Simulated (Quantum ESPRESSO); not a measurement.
# How the atoms of Li₃ClO vibrate

Li₃ClO in the cubic space group Pm3̄m; a = 3.833 Å. Drawn are three of the zone-centre modes. The arrows give direction and relative size of each atom's displacement. Modes computed with PBEsol in Quantum ESPRESSO (a plane-wave cutoff of 980 eV and 6 × 6 × 6 k-points), at the computed lattice constants.

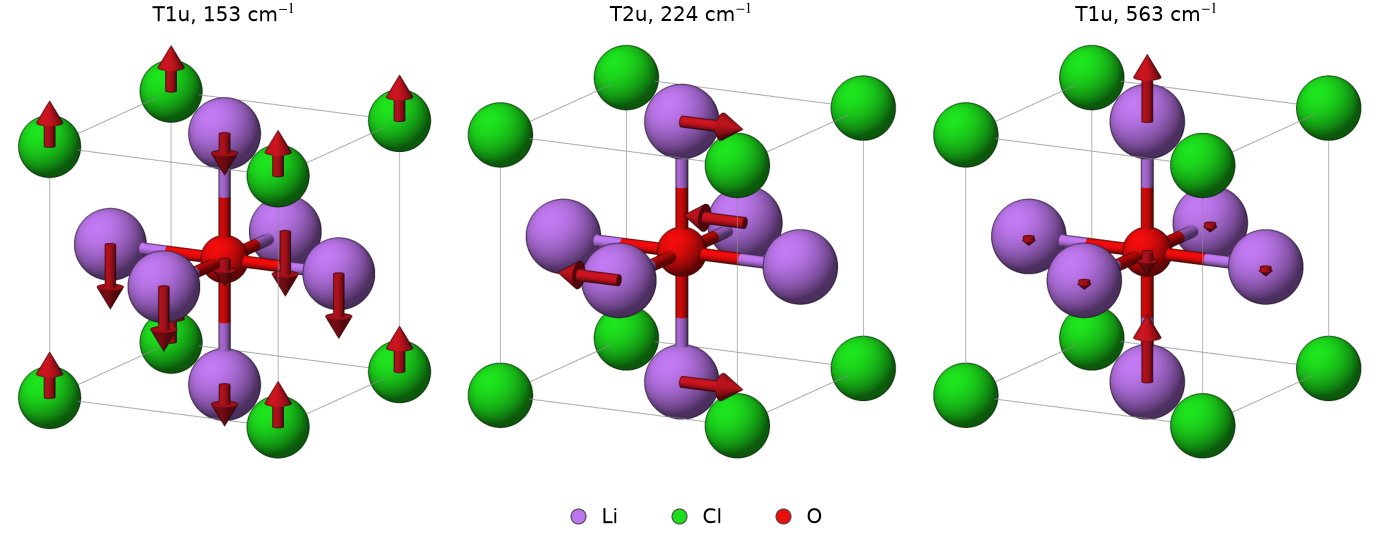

- The T1u mode at 153 cm⁻¹ is threefold, so the motion can also point elsewhere; in it Cl has 48 % of the kinetic energy.
- The T2u mode at 224 cm⁻¹ is threefold, so the motion can also point elsewhere; in it the Cl atom and the O atom stay at rest and the Li atoms move. It absorbs no infrared light.
- The T1u mode at 563 cm⁻¹ is threefold, so the motion can also point elsewhere; in it only Li and O atoms move. It absorbs infrared light.
- For polar vibrations these are the transverse frequencies; the longitudinal partner, which the crystal's own electric field lifts, lies higher.

Wall times in the study that this comes from, which may hold more runs than are used here (PBEsol, Li3ClO, 5 atoms, k-mesh 6×6×6, cutoff 72 Ry), on shared hosts:

| program | run | hardware | wall time |
| --- | --- | --- | --- |
| Quantum ESPRESSO's pw.x | SCF | 4 MPI ranks of Arm Neoverse V2 | 5.3 s |
| Quantum ESPRESSO's ph.x | phonons by linear response | 4 MPI ranks of Arm Neoverse V2 | 2.5 min |
| Quantum ESPRESSO's dynmat.x | zone-centre modes, IR and Raman | 1 thread of Arm Neoverse V2 | 0.47 s |

Each time is that of one step. Some steps read the files of earlier runs, which need not all be listed here.

[This study's Quantum ESPRESSO runs used version 7.5.]
